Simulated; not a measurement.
**Run report: CaCl$_{2}$, single-point calculation**

CaCl$_{2}$ (P4₂/mnm, 6 atoms in the cell), computed with DFT, r2SCAN, plane waves, PAW, no spin polarisation.

The structure derives from a Materials Project entry. The geometry comes from this level: r2SCAN. It belongs to a series of runs on one base structure; here: volume -6%. Figures and captions count atoms from 1; the log counts them from 0 in places.

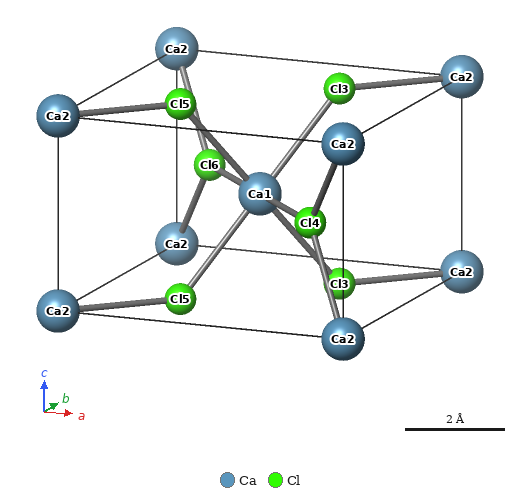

*The input geometry (ball-and-stick view of the cell of the calculation, seen slightly off an axis; atoms are numbered from 1 in the order of the input). An atom can appear more than once, as a periodic image.*

## The input
```yaml
crystal:
  lattice:
    - [6.2744829466, 0.0, 0.0]
    - [0.0, 6.2744829466, 0.0]
    - [0.0, 0.0, 4.0793789489]
  atoms:
    - { symbol: Ca, position: [0.5, 0.5, 0.5] }
    - { symbol: Ca, position: [0.0, 0.0, 0.0] }
    - { symbol: Cl, position: [0.6970785885, 0.6970785885, 0.0] }
    - { symbol: Cl, position: [0.8029214115, 0.1970785885, 0.5] }
    - { symbol: Cl, position: [0.3029214115, 0.3029214115, 0.0] }
    - { symbol: Cl, position: [0.1970785885, 0.8029214115, 0.5] }
kpoints:
  mp_grid: { grid: [4, 4, 6] }
hamiltonian:
  xc: r2scan
scf:
  occupations: { method: fixed }
  n_extra_bands: 5
output:
  forces: true
  stress: true
  eigenvalues: true
```

Hardware: 2 threads of Arm Neoverse V1, 24 GiB of memory available, shared host.

Launched with:
```bash
dft run input.yaml --threads 2 --pin off --max-ram 3686MiB --backend cpu --events-out ev --progress --plain --runs-dir out
```

## Log
```
scf.n_extra_bands = 5 over 24 filled bands (N_el = 48.0): the run solves 29 bands
Engine: dft, aarch64-unknown-linux-gnu
Pseudopotentials: kind: paw
Pseudopotential: Ca, paw, valence charge 10, recommended cutoff 500 eV (meta_gga), Ca.paw
Pseudopotential: Cl, paw, valence charge 7, recommended cutoff 500 eV (meta_gga), Cl.paw
Functional definition: r2SCAN
  parameter k0 = 0.174
  parameter k1 = 0.065
  parameter a1 = 4.9479
  exchange = r2scan_x(k0 = k0, k1 = k1, a1 = a1)
  correlation = r2scan_c
Crystal: 6 atoms, lattice volume = 160.602 Å³
Basis set: ecut = 500 eV, 4091 PW (Γ), exchange–correlation on 192×192×120 points (64 copies of the dense FFT grid, shifted against one another)
Bands: 29, of which v1, the nominal top of the filled ones, is band 24 counted from 1 (23 counted from 0)
Symmetry: 16 space group operations
Space group: P42/mnm (ITA 136), of the structure as read, at distance tolerance 5.4e-5 Å
k-points: 24 of 96
Non-local potential: Ca, projectors of the file, l = 0: 3, l = 1: 2, l = 2: 2
Non-local potential: Cl, projectors of the file, l = 0: 2, l = 1: 2, l = 2: 2
PAW form: soft (Blöchl's): semilocal exchange-correlation on the pseudo side does not see the compensation charge
PAW frozen core: Ca, regenerated for the run's functional (the file was generated under x = pbe(κ = 0.804, μ = 0.2195149727645171), c = pbe(β = 0.06672455060314922))
PAW frozen core: Cl, regenerated for the run's functional (the file was generated under x = pbe(κ = 0.804, μ = 0.2195149727645171), c = pbe(β = 0.06672455060314922))
PAW one-centre angular grid: Ca, 302 points (default); XC on 160 Gauss nodes
PAW one-centre angular grid: Cl, 302 points (default); XC on 160 Gauss nodes
Initial density: superposition of atomic densities (neutral atoms: chi_scale 0, normalization atom), corrected by the library's trained network
Initial wavefunctions: pseudopotential atomic-orbital guess
Functional: x = r2scan, c = r2scan; τ floored in thin density (d = 2e-4 eV/Å³)
SCF iter   1: F=—  HF=-7993.682013 eV  |F-HF|=—  |Δ(HF+E_count)|=         —  Δρ=4.69e-3  dr2=2.22e-2  dr2_τ=1.58e-2  ethr=1.77e-3  ⟨swp⟩=6.4  Hψ=2874  notcnv=0  defer=63
preconditioner: auto → Resta (q_TF=auto, 2.231 Å⁻¹)  ε∞=2.5  [insulator: Δε(μ)=6.008 eV  Ē_g=15.709 eV  n_scr=30 (ndim 8)  ℏωp=19.4 eV  f_vac=0.076  ε∞_Penn≈2.5]
SCF iter   2: F=—  HF=-7993.772092 eV  |F-HF|=—  |Δ(HF+E_count)|=   9.01e-2  Δρ=2.39e-3  dr2=5.92e-3  dr2_τ=1.77e-4  ethr=4.63e-5  ⟨swp⟩=3.8  Hψ=1568  notcnv=0  defer=73
SCF iter   3: F=—  HF=-7993.770884 eV  |F-HF|=—  |Δ(HF+E_count)|=   1.21e-3  Δρ=3.14e-4  dr2=1.29e-4  dr2_τ=3.23e-5  ethr=1.23e-5  ⟨swp⟩=3.2  Hψ=1387  notcnv=0  defer=71
SCF iter   4: F=—  HF=-7993.770935 eV  |F-HF|=—  |Δ(HF+E_count)|=   5.13e-5  Δρ=5.31e-5  dr2=7.36e-6  dr2_τ=1.59e-6  ethr=2.69e-7  ⟨swp⟩=2.4  Hψ=1112  notcnv=0  defer=72
SCF iter   5: F=—  HF=-7993.770944 eV  |F-HF|=—  |Δ(HF+E_count)|=   8.50e-6  Δρ=1.74e-5  dr2=5.49e-7  dr2_τ=4.26e-8  ethr=1.53e-8  ⟨swp⟩=3.0  Hψ=1501  notcnv=0  defer=65
SCF iter   6: F=-7993.770944 eV  HF=-7993.770944 eV  |F-HF|=1.55e-8  |Δ(HF+E_count)|=   4.57e-7  Δρ=3.06e-6  dr2=1.29e-8  dr2_τ=1.48e-9  ethr=2.08e-10  ⟨swp⟩=14.5  Hψ=4677  notcnv=0
SCF 1 converged in 6 iterations: F = -7993.770944 eV  dr2 = 1.29e-8
  greatest PAW one-centre occupation: 0.995 electrons in one spin orbital (limit 2), on the Ca atom at site 1 (counted from 0), in its partial waves of l = 0
SCF converged after 6 iterations
Free energy (F): -7993.770944 eV
Harris-Foulkes:  -7993.770944 eV  (|F-HF|=1.55e-8)
Internal energy: -7993.770944 eV  (E = F + TS)
E sigma→0 (E₀):  -7993.770944 eV
Fermi energy:    1.791830 eV
--- Per-component energies (eV) ---
  E_band       = -449.992066
  E_kinetic    = 1204.330317
  E_local      = -2757.118567  (includes V_loc(G=0)·N_el)
  E_nonlocal   = 239.405824
  E_hartree    = 923.568388
  E_xc         = -693.584735
  E_vxc        = -931.591638  (∫ρ·V_xc dr)
  E_paw        = -4394.041265  (= ΣΔE_a)
  E_vpaw       = -104.014471  (= ΣTr[D̂ρ^β])
  E_aug_tail   = 0.000137  (compensation charges beyond the density's cutoff)
  E_vtau       = 51.857217  (kinetic-family band-sum trace: ∫τ·v_τ [+ j·A + Jᵃ·Aᵃ] dr)
  E_ewald      = -2515.344087
  E_core_change = -0.986958  (= ΣΔE_core)
  E_smearing   = -0.000000  (= −TS)
  E_closure    = 0.000000  (closes the sum)
  Σ components = -7993.770944   (vs F -7993.770944, Δ=0.00e0)
--- Forces (eV/Å), atoms counted from 1 ---
  atom   1  Ca     0.00000000     0.00000000     0.00000000
  atom   2  Ca     0.00000000    -0.00000000     0.00000000
  atom   3  Cl     0.06009719     0.06009719     0.00000000
  atom   4  Cl    -0.06009719     0.06009719     0.00000000
  atom   5  Cl    -0.06009719    -0.06009719     0.00000000
  atom   6  Cl     0.06009719    -0.06009719     0.00000000
  max |Σ_I F_I| component: 6.94e-18 eV/Å
--- Stress (GPa, compression-positive) ---
        2.450094       0.000000       0.000000
        0.000000       2.450094       0.000000
        0.000000       0.000000       2.912062
  P = ⅓ Tr σ = 2.6041 GPa (26.041 kbar)
--- Band table (eV; the first three rows and the last of 24) ---
  k-point 0: bands = ["-37.8404", "-37.8385", "-18.0813", "-18.0813", "-18.0049", "-18.0049", "-17.9851", "-17.9768", "-12.0737", "-11.6197", "-11.4516", "-11.4516", "-1.1970", "-0.2287", "-0.1870", "0.3388", "0.3388", "0.4295", "0.4295", "0.4998", "1.2817", "1.5202", "1.5202", "1.7918", "7.7255", "8.0410", "8.6288", "8.8376", "8.8457"]
  k-point 1: bands = ["-37.8393", "-37.8376", "-18.0687", "-18.0687", "-18.0181", "-18.0117", "-18.0040", "-18.0040", "-11.9824", "-11.5852", "-11.4768", "-11.4768", "-1.0506", "-0.1845", "-0.0530", "0.1586", "0.1586", "0.2662", "0.6193", "0.6193", "0.9031", "1.3972", "1.3972", "1.6780", "8.0889", "8.4681", "8.7012", "8.7012", "8.7349"]
  k-point 2: bands = ["-37.8370", "-37.8360", "-18.0826", "-18.0797", "-18.0423", "-18.0423", "-18.0030", "-18.0030", "-11.7753", "-11.5409", "-11.5278", "-11.5278", "-0.6940", "-0.1421", "-0.1094", "0.1020", "0.1020", "0.2088", "0.3188", "0.6922", "0.6922", "1.1423", "1.1423", "1.3377", "8.6512", "8.7512", "8.7884", "8.7884", "9.1582"]
  k-point 23: bands = ["-37.8355", "-37.8355", "-18.1133", "-18.1133", "-18.0281", "-18.0281", "-18.0041", "-18.0041", "-11.5738", "-11.5738", "-11.5718", "-11.5718", "-0.7861", "-0.7861", "-0.3574", "-0.3574", "0.3764", "0.3764", "0.6125", "0.6125", "1.2128", "1.2128", "1.4078", "1.4078", "8.6736", "8.6736", "8.7064", "8.7064", "9.5485"]
```

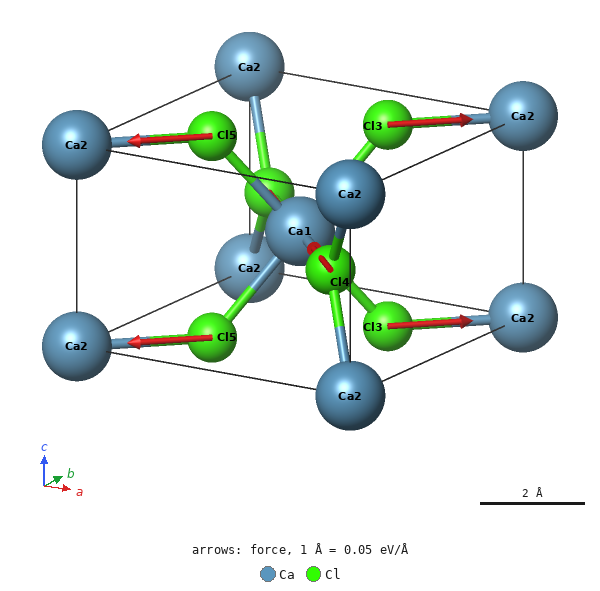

*Forces on the atoms as red arrows (ball-and-stick view of the cell of the calculation, seen at an oblique angle; atoms are numbered from 1 in the order of the input).*

The largest act on all 4 Cl atoms (0.08 eV/Å). The geometry is not a stationary point of this energy.

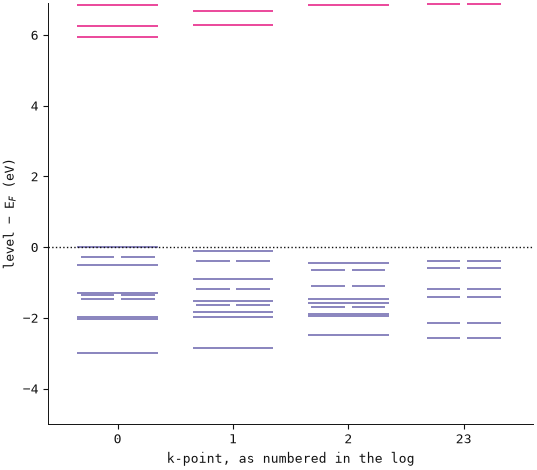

*Kohn–Sham levels near the Fermi level (dotted) at the few k-points that the log prints; levels within 0.02 eV of each other stand side by side.*

Among these points the highest filled and lowest empty levels are 5.93 eV apart, which is the gap on the mesh.

## Results in brief

| quantity | value |
| --- | --- |
| outcome | converged |
| space group (tolerance 0.01 Å) | P4₂/mnm (136) |
| electrons treated | 48 |
| free energy | −7993.7709 eV |
| Fermi energy | 1.792 eV |
| gap on the k-point mesh | 5.93 eV |
| pressure | 2.60 GPa |
| largest force (length of the vector) | 0.085 eV/Å |
| wall time | 9.9 s (CPU time 19 s) |
| peak memory | 0.7 GiB |
